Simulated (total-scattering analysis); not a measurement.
# Liquid Cu₈₂Si₁₈: how large must the simulated box be?

Shown are four simulated samples of liquid Cu₈₂Si₁₈ at 1530 K that differ in the number of atoms. The method: classical molecular dynamics, MEAM Al-Si-Mg-Cu-Fe potential (Jelinek et al., Phys. Rev. B 85, 245102 (2012)). Each curve is an average over some 8 ps.

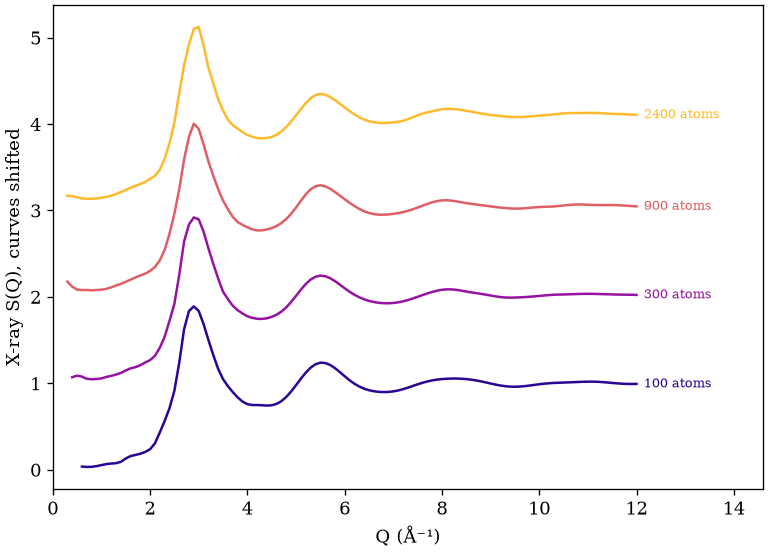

| number of atoms | density (g/cm³) | highest peak of S(Q) (Å⁻¹) | S there |
| --- | --- | --- | --- |
| 100 | 6.36 | 2.90 | 1.89 |
| 300 | 6.34 | 2.93 | 1.90 |
| 900 | 6.33 | 2.92 | 1.96 |
| 2400 | 6.33 | 2.96 | 2.03 |

A box of edge L only holds waves with Q of 2π/L and up: 0.55 Å⁻¹ for 100 atoms, 0.19 Å⁻¹ for 2400. So a larger box shows more of S(Q) at small Q.

Wall times in the study that this comes from, which may hold more runs than are used here (LAMMPS), all on 1 thread of Arm Neoverse V1, shared host:

| run | formula | atoms | wall time |
| --- | --- | --- | --- |
| dynamics of 13421 steps in all | Cu41Si9 | 100 | 18 s |
| dynamics of 13428 steps in all | Cu49Si11 | 300 | 53 s |
| dynamics of 13452 steps in all | Cu184Si41 | 900 | 2.6 min |
| dynamics of 13465 steps in all | Cu1961Si439 | 2400 | 7 min |
